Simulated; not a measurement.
System: MnI2, space group P-3m1, 3 atoms in the cell, MnI2 type.

Space group P-3m1 (No. 164). a = 4.159 Å, b = 4.159 Å, c = 6.824 Å, α = 90.00°, β = 90.00°, γ = 120.00°
```
atom  site  symmetry       x       y       z
  Mn    1a      -3m.  0.0000  0.0000  0.0000
   I    2d       3m.  0.3333  0.6667  0.2454
```

DFT PBE+U, scalar-relativistic, plane waves, PAW, Ueff = 3.9 eV on Mn d, spin-polarised, 6×6×4 k mesh, 420 eV cutoff.

How will the Mn d shell be filled?

Counting eigenvalues over 0.6 as filled, Mn has 5 filled d states (d⁵), 5 up and 0 down, high spin; the eigenvalues sum to 5.3. The small eigenvalues come from mixing with neighbours' orbitals.

Open shells can settle in several states, and this one need not be the lowest.

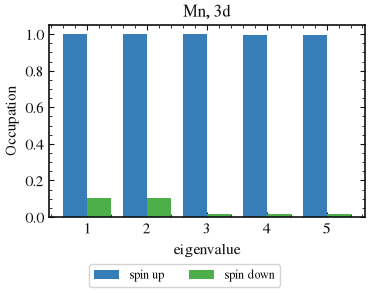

Eigenvalues of the local occupation matrix of the d shell (Löwdin-orthogonalised atomic projectors).

Cost: the run behind this (3 atoms in its input, 3 SCF iterations) took 11 min on 4 threads of Arm Neoverse V1, with a peak memory of 2.2 GiB. The host was shared, and the program was a development build.
